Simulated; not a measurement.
# CaLa2S4 (I-42d): the host for defect calculations

Before any defect goes in: CaLa2S4 (I-42d) at rest, and how it screens a charge.

Main program and level: unnamed code; plane-wave PAW DFT, PBEsol; relaxation of the host's cell and atoms; PAW set soft_1, in the first sound run; inputs show where later runs differ.

**1. Starting point**

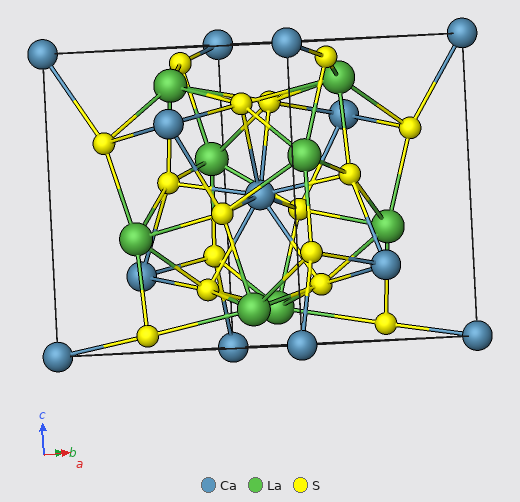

The cell as given, slightly off an axis (calcium blue, lanthanum green, sulfur yellow). This picture shows the conventional cell, with its axes. Some periodic images of atoms are drawn too.

**2. Host cell relaxation**

Cell and atoms are relaxed together, until forces and stress fall under their thresholds.

The input, cell/input.yaml:

```yaml
crystal:
  lattice:
    - [-4.3410624, 4.3410624, 4.3709509]
    - [4.3410624, -4.3410624, 4.3709509]
    - [4.3410624, 4.3410624, -4.3709509]
  atoms:
    - { symbol: Ca, position: [0.0, 0.0, 0.0] }
    - { symbol: Ca, position: [0.75, 0.25, 0.5] }
    - { symbol: La, position: [0.875, 0.49433942, 0.11933942] }
    - { symbol: La, position: [0.50566058, 0.625, 0.38066058] }
    - { symbol: La, position: [0.375, 0.75566058, 0.88066058] }
    - { symbol: La, position: [0.24433942, 0.125, 0.61933942] }
    - { symbol: S, position: [0.12381556, 0.37622795, 0.89137765] }
    - { symbol: S, position: [0.12622795, 0.37381556, 0.39137765] }
    - { symbol: S, position: [0.62377205, 0.5151497, 0.74758761] }
    - { symbol: S, position: [0.98243791, 0.7348503, 0.60862235] }
    - { symbol: S, position: [0.2651497, 0.87377205, 0.24758761] }
    - { symbol: S, position: [0.62618444, 0.01756209, 0.75241239] }
    - { symbol: S, position: [0.76756209, 0.87618444, 0.25241239] }
    - { symbol: S, position: [0.4848503, 0.23243791, 0.10862235] }
basis:
  ecutwfc: 420
  xc_grid: 2
hamiltonian:
  xc: pbesol
  pseudopotentials: { kind: paw, paw: { folder: soft_1 }, xc_functional: pbe }
kpoints:
  mp_grid: { grid: [5, 5, 5] }
scf:
  occupations: { method: fixed }
  max_iter: 100
relax:
  f_tol: 0.005
  max_steps: 60
  cell: {}
output:
  forces: true
  stress: true
checkpoint:
  write: "../cell.run"
  compress: false
  write_wavefunctions: false
  write_every: 100000
```

Launch:

```bash
> dft run input.yaml --threads 4 --pin off --max-ram 15073MiB --backend cpu --events-out ev --progress --plain --runs-dir out
```

Numbers of over 12 decimals in the logs are rounded to 6 here.

Log:

```text
[... repeated set-up lines and file paths are left out, and long positions are rounded to six places ...]
Engine: dft, x86_64-unknown-linux-gnu
Pseudopotentials: kind: paw
Pseudopotential: Ca, paw, valence charge 10, recommended cutoff 420 eV (normal), soft_1/Ca.paw
Pseudopotential: La, paw, valence charge 11, recommended cutoff 420 eV (normal), soft_1/La.paw
Pseudopotential: S, paw, valence charge 6, recommended cutoff 420 eV (normal), soft_1/S.paw
Functional definition: PBEsol
  exchange = pbesol_x
  correlation = pbesol_c
Crystal: 14 atoms, lattice volume = 329.479 Å³
Basis set: ecut = 420 eV, 6483 PW (Γ), exchange–correlation on 108×108×108 points (8 copies of the dense FFT grid, shifted against one another)
Bands: 70, of which v1, the nominal top of the filled ones, is band 56 counted from 1 (55 counted from 0)
Symmetry: 8 space group operations
Space group: I-42d (ITA 122), of the structure as read, at distance tolerance 6.9e-5 Å
k-points: 18 of 125 (time reversal used)
Non-local potential: Ca, projectors of the file, l = 0: 3, l = 1: 2, l = 2: 2
Non-local potential: La, projectors of the file, l = 0: 3, l = 1: 2, l = 2: 2, l = 3: 3
Non-local potential: S, projectors of the file, l = 0: 2, l = 1: 2, l = 2: 1
PAW form: soft (Blöchl's): semilocal exchange-correlation on the pseudo side does not see the compensation charge
PAW frozen core: Ca, regenerated for the run's functional, and the local potential with it (the file was generated under x = pbe(κ = 0.804, μ = 0.219515), c = pbe(β = 0.066725))
PAW frozen core: La, regenerated for the run's functional, and the local potential with it (the file was generated under x = pbe(κ = 0.804, μ = 0.219515), c = pbe(β = 0.066725))
PAW frozen core: S, regenerated for the run's functional, and the local potential with it (the file was generated under x = pbe(κ = 0.804, μ = 0.219515), c = pbe(β = 0.066725))
PAW one-centre angular grid: Ca, 110 points (default); XC on 64 Gauss nodes
PAW one-centre angular grid: La, 590 points (default); XC on 64 Gauss nodes
PAW one-centre angular grid: S, 110 points (default); XC on 64 Gauss nodes
Initial density: superposition of atomic densities (chi_scale 0.1, normalization cell, long waves kept (reshape's long-wave potential 0.00 eV rms))
Initial wavefunctions: pseudopotential atomic-orbital guess
Functional: x = pbesol(κ = 0.804, μ = 0.123457), c = pbesol(β = 0.046)
SCF iter   1: F=—  HF=-35344.952564 eV  |F-HF|=—  |Δ(HF+E_count)|=         —  Δρ=3.10e-2  dr2=4.92e0  ethr=3.10e-3  ⟨swp⟩=7.1  Hψ=4745  notcnv=0  defer=144
preconditioner: auto → Resta (q_TF=auto, 2.279 Å⁻¹)  ε∞=5.1  [insulator: Δε(μ)=1.613 eV  Ē_g=9.429 eV  n_scr=62 (ndim 8)  ℏωp=19.2 eV  f_vac=0.000  ε∞_Penn≈5.1]
SCF iter   2: F=—  HF=-35343.751755 eV  |F-HF|=—  |Δ(HF+E_count)|=    1.20e0  Δρ=1.34e-2  dr2=6.35e-1  ethr=3.10e-3  ⟨swp⟩=4.8  Hψ=3379  notcnv=0  defer=185
SCF iter   3: F=—  HF=-35343.648422 eV  |F-HF|=—  |Δ(HF+E_count)|=   1.03e-1  Δρ=6.00e-3  dr2=1.21e-1  ethr=5.67e-4  ⟨swp⟩=3.0  Hψ=2401  notcnv=0  defer=153
automatic band count: iteration 3 solves 67 bands in place of 70: the levels show a gap, and the empty bands left out lie too high to hold charge; the band table lists the bands solved (type scf.n_extra_bands for more)
SCF iter   4: F=—  HF=-35343.648786 eV  |F-HF|=—  |Δ(HF+E_count)|=   3.64e-4  Δρ=1.03e-3  dr2=4.42e-3  ethr=1.08e-4  ⟨swp⟩=4.0  Hψ=2205  notcnv=0  defer=162
SCF iter   5: F=—  HF=-35343.649967 eV  |F-HF|=—  |Δ(HF+E_count)|=   1.18e-3  Δρ=2.49e-4  dr2=2.65e-4  ethr=3.95e-6  ⟨swp⟩=3.3  Hψ=2101  notcnv=0  defer=162
SCF iter   6: F=—  HF=-35343.650068 eV  |F-HF|=—  |Δ(HF+E_count)|=   1.00e-4  Δρ=4.98e-5  dr2=1.08e-5  ethr=2.37e-7  ⟨swp⟩=2.0  Hψ=1615  notcnv=0  defer=162
SCF iter   7: F=—  HF=-35343.649973 eV  |F-HF|=—  |Δ(HF+E_count)|=   9.47e-5  Δρ=1.29e-5  dr2=6.12e-7  ethr=9.60e-9  ⟨swp⟩=2.2  Hψ=2013  notcnv=0  defer=160
SCF iter   8: F=-35343.649973 eV  HF=-35343.649973 eV  |F-HF|=2.04e-9  |Δ(HF+E_count)|=   2.45e-7  Δρ=2.18e-6  dr2=1.53e-8  ethr=8.93e-11  ⟨swp⟩=6.1  Hψ=4854  notcnv=0
SCF 1 converged in 8 iterations: F = -35343.649973 eV  dr2 = 1.53e-8
  greatest PAW one-centre occupation: 0.995 electrons in one spin orbital (limit 2), on the Ca atom at site 1 (counted from 0), in its partial waves of l = 0
relax step   1: F+E_penalty+E_count = -35343.64997313 eV  Δ(F+E_penalty+E_count) = +0.000e0 eV  max|allowed force component| = 5.396e-2 eV/Å  Δτ_max = 0.0000 Å  P = -3.049 GPa  Ω = 329.479 Å³  (8 SCF iters, dr2 threshold 1.00e-7 eV, accepted)
[... the SCF cycles and remarks between the steps are left out from here to the last step ...]
relax step   2: F+E_penalty+E_count = -35343.62039631 eV  Δ(F+E_penalty+E_count) = +2.958e-2 eV  max|allowed force component| = 2.839e-1 eV/Å  Δτ_max = 0.0333 Å  P = +4.193 GPa  Ω = 300.494 Å³  energy of the carried Pulay correction = +2.277e-3 eV  (6 SCF iters, dr2 threshold 1.40e-6 eV, rejected (line search))
relax step   3: F+E_penalty+E_count = -35343.80427682 eV  Δ(F+E_penalty+E_count) = -1.543e-1 eV  max|allowed force component| = 5.616e-2 eV/Å  Δτ_max = 0.0259 Å  P = -0.446 GPa  Ω = 316.471 Å³  energy of the carried Pulay correction = +9.967e-4 eV  (9 SCF iters, accepted)
relax step   4: F+E_penalty+E_count = -35343.81087962 eV  Δ(F+E_penalty+E_count) = -6.603e-3 eV  max|allowed force component| = 6.148e-2 eV/Å  Δτ_max = 0.0408 Å  P = -0.118 GPa  Ω = 314.008 Å³  energy of the carried Pulay correction = +1.190e-3 eV  (6 SCF iters, dr2 threshold 7.00e-7 eV, accepted)
relax step   5: F+E_penalty+E_count = -35343.81521048 eV  Δ(F+E_penalty+E_count) = -4.331e-3 eV  max|allowed force component| = 1.654e-3 eV/Å  Δτ_max = 0.0164 Å  P = +0.001 GPa  Ω = 313.884 Å³  energy of the carried Pulay correction = +1.200e-3 eV  (6 SCF iters, dr2 threshold 2.36e-7 eV, accepted)
Basis set: ecut = 420 eV, 6115 PW (Γ), exchange–correlation on 100×100×100 points (8 copies of the dense FFT grid, shifted against one another)
Initial wavefunctions: pseudopotential atomic-orbital guess (no wavefunctions were taken with the density)
iter 1 solved again at ethr=5.13e-7 eV; its pass at ethr=3.10e-3 eV (dr2=5.74e-4 eV) is discarded
SCF iter   1: F=—  HF=-35343.814192 eV  |F-HF|=—  |Δ(HF+E_count)|=         —  Δρ=3.02e-5  dr2=3.13e-7  ethr=5.13e-7  ⟨swp⟩=4.0  Hψ=8461  notcnv=0  defer=216
eigensolver tolerance schedule: the retry pair's looser diagonalisation over-reported the residual by 1835.17 of it (diagonalisation noise at 0.44 of the residual, at the tolerance the schedule requests for it); [...]
SCF iter   2: F=—  HF=-35343.814090 eV  |F-HF|=—  |Δ(HF+E_count)|=   1.02e-4  Δρ=1.64e-5  dr2=1.14e-7  ethr=2.79e-10  ⟨swp⟩=3.9  Hψ=2672  notcnv=0  defer=216
SCF iter   3: F=—  HF=-35343.814090 eV  |F-HF|=—  |Δ(HF+E_count)|=   3.88e-7  Δρ=2.62e-6  dr2=3.22e-8  ethr=1.02e-10  ⟨swp⟩=2.2  Hψ=1843  notcnv=0  defer=216
SCF iter   4: F=—  HF=-35343.814090 eV  |F-HF|=—  |Δ(HF+E_count)|=   4.36e-9  Δρ=6.86e-7  dr2=2.29e-9  ethr=2.88e-11  ⟨swp⟩=2.0  Hψ=1529  notcnv=0  defer=216
SCF iter   5: F=-35343.814090 eV  HF=-35343.814090 eV  |F-HF|=5.82e-11  |Δ(HF+E_count)|=  5.17e-10  Δρ=1.95e-7  dr2=1.01e-10  ethr=1.00e-12  ⟨swp⟩=4.9  Hψ=5440  notcnv=0
SCF 6 converged in 5 iterations: F = -35343.814090 eV  dr2 = 1.01e-10
relax step   6: F+E_penalty+E_count = -35343.81409028 eV  Δ(F+E_penalty+E_count) = +1.120e-3 eV  max|allowed force component| = 1.694e-3 eV/Å  Δτ_max = 0.0000 Å  P = -0.001 GPa  Ω = 313.884 Å³  stress off target by 1.06e-3 GPa  SCF on the basis re-selected at this cell (its energy is not comparable with the rows above)  (5 SCF iters)
basis re-selected at this cell: Δ(F+E_penalty+E_count) = +1.120e-3 eV, ΔP = -0.001 GPa vs the last step (what re-selecting the basis moved, of the pressure what is left beyond the Pulay correction that the steps carried, after the strain that the cell walked [...]
SCF converged after 5 iterations
Free energy (F): -35343.814090 eV
Harris-Foulkes:  -35343.814090 eV  (|F-HF|=5.82e-11)
Internal energy: -35343.814090 eV  (E = F + TS)
E sigma→0 (E₀):  -35343.814090 eV
Fermi energy:    8.905181 eV
--- Per-component energies (eV) ---
  E_band       = -288.103000
  E_kinetic    = 2106.635278
  E_local      = -3152.082277  (includes V_loc(G=0)·N_el)
  E_nonlocal   = 815.357431
  E_hartree    = 1017.250677
  E_xc         = -1535.004391
  E_vxc        = -1568.977229  (∫ρ·V_xc dr)
  E_paw        = -27743.416832  (= ΣΔE_a)
  E_vpaw       = -523.537533  (= ΣTr[D̂ρ^β])
  E_aug_tail   = -0.000012  (compensation charges beyond the density's cutoff)
  E_ewald      = -6853.963291
  E_core_change = 1.409329  (= ΣΔE_core)
  E_smearing   = -0.000000  (= −TS)
  E_closure    = 0.000000  (closes the sum)
  Σ components = -35343.814090   (vs F -35343.814090, Δ=0.00e0)
--- Forces (eV/Å), atoms counted from 1 ---
  atom   1  Ca    -0.00000000     0.00000000     0.00000000
  atom   2  Ca    -0.00000000     0.00000000     0.00000000
  atom   3  La    -0.00017132     0.00000000    -0.00000000
  atom   4  La    -0.00000000     0.00017132    -0.00000000
  atom   5  La     0.00017132     0.00000000     0.00000000
  atom   6  La    -0.00000000    -0.00017132     0.00000000
  atom   7  S     -0.00120984    -0.00169438    -0.00091475
  atom   8  S     -0.00169438    -0.00120984    -0.00091475
  atom   9  S     -0.00169438     0.00120984     0.00091475
  atom  10  S      0.00169438     0.00120984    -0.00091475
  atom  11  S      0.00120984    -0.00169438     0.00091475
  atom  12  S     -0.00120984     0.00169438     0.00091475
  atom  13  S      0.00169438    -0.00120984     0.00091475
  atom  14  S      0.00120984     0.00169438    -0.00091475
  max |Σ_I F_I| component: 6.07e-18 eV/Å
--- Stress (GPa, compression-positive) ---
       -0.001062       0.000000       0.000000
        0.000000      -0.001062       0.000000
        0.000000       0.000000       0.000339
  P = ⅓ Tr σ = -0.0006 GPa (-0.006 kbar)
--- Relaxed structure (5 steps of the walk, 4 accepted, 1 SCFs on fresh bases) ---
  F+E_penalty+E_count = -35343.81409028 eV   max|allowed force component| = 1.694e-3 eV/Å   (the final SCF, on the basis selected at the relaxed cell)
  cell:  # Å, volume = 313.8838 Å³
    - [-4.273601, 4.273601, 4.296562]
    - [4.273601, -4.273601, 4.296562]
    - [4.273601, 4.273601, -4.296562]
  atoms:
    - { symbol: Ca, position: [0, 0, 0] }
    - { symbol: Ca, position: [0.75, 0.25, 0.5] }
    - { symbol: La, position: [0.875, 0.495570, 0.120570] }
    - { symbol: La, position: [0.504430, 0.625, 0.379430] }
    - { symbol: La, position: [0.375, 0.754430, 0.879430] }
    - { symbol: La, position: [0.245570, 0.125, 0.620570] }
    - { symbol: S, position: [0.123105, 0.375189, 0.897181] }
    - { symbol: S, position: [0.125189, 0.373105, 0.397181] }
    - { symbol: S, position: [0.624811, 0.521992, 0.747916] }
    - { symbol: S, position: [0.975924, 0.728008, 0.602819] }
    - { symbol: S, position: [0.271992, 0.874811, 0.247916] }
    - { symbol: S, position: [0.626895, 0.024076, 0.752084] }
    - { symbol: S, position: [0.774076, 0.876895, 0.252084] }
    - { symbol: S, position: [0.478008, 0.225924, 0.102819] }
```

Elapsed: 27 s, on 4 threads of Intel Xeon 6975P-C (Granite Rapids), shared host; peak memory 1 GiB; 1.7 min of CPU time.

Relaxation path:

```tsv
step	energy less that of the first step (eV)	largest force component (eV/Å)	pressure (GPa)	volume (Å³)
1	0.0000	0.0540	-3.05	329.48
2	0.0296	0.2839	4.19	300.49
3	-0.1543	0.0562	-0.45	316.47
4	-0.1609	0.0615	-0.12	314.01
5	-0.1652	0.0017	0.00	313.88
6*	-0.1641	0.0017	0.00	313.88
```

Relaxation steps marked * repeat the geometry before them on a plane-wave basis chosen anew for their cell, so energy and pressure can jump there. Relaxation step 2 was tried and not accepted.

Forces are held to the 8 operations that the run works with; a distortion that breaks them can't arise in this run.

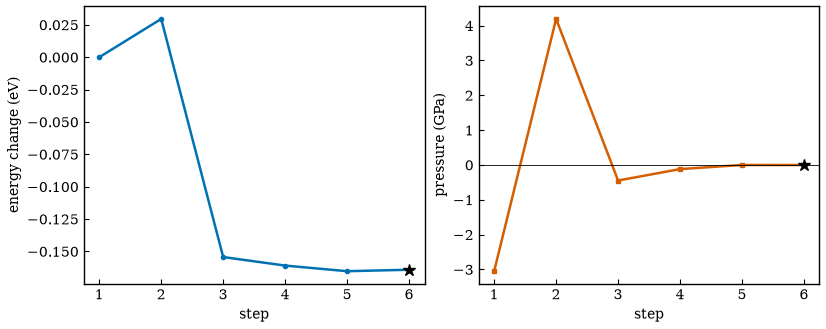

Energy and pressure along the relaxation. Stars mark steps on a basis chosen anew.

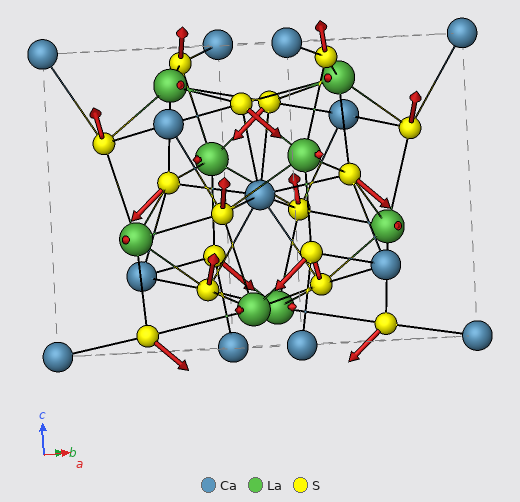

Displacements in the relaxation, exaggerated, measured against the changing cell; the longest in the cell stands for 0.05 Å. Some periodic images of atoms are drawn too.

```tsv
conventional cell, symmetrised	before	after	change
a (Å)	8.682	8.547	-1.6 %
b (Å)	8.682	8.547	-1.6 %
c (Å)	8.742	8.593	-1.7 %
volume (Å³/atom)	23.53	22.42	-4.7 %
```

The atoms that moved most (Å, as changes of fractional coordinates times the final cell):

```tsv
atom	dx	dy	dz	length
S14	-0.023	-0.026	-0.032	0.048
S7	0.023	0.026	-0.032	0.048
S9	0.026	-0.023	0.032	0.048
S11	-0.023	0.026	0.032	0.048
S8	0.026	0.023	-0.032	0.048
S12	0.023	-0.026	0.032	0.048
S10	-0.026	-0.023	-0.032	0.048
S13	-0.026	0.023	0.032	0.048
```

This step gave:

```
pressure : -5.95e-4 GPa
```

The relaxation ends with a largest force component of 0.0017 eV/Å and a pressure of 0.00 GPa.

(Continued in part 2 of 3.)

[Logs are printed without paths, hosts, clocks, repeated set-up lines and the standing remarks that a program may print on its own settings, such as how far it seeks lower states.]

[Hosts, paths, dates, database ids (printed as entryN), source tags and the programs' standing remarks are cut or masked in the printed files.]

[Runs of the host that timed out are not shown.]

[For some hosts the program warned that the k-mesh of the response run may be too coarse for force constants and the static dielectric constant; such warnings are not always shown.]
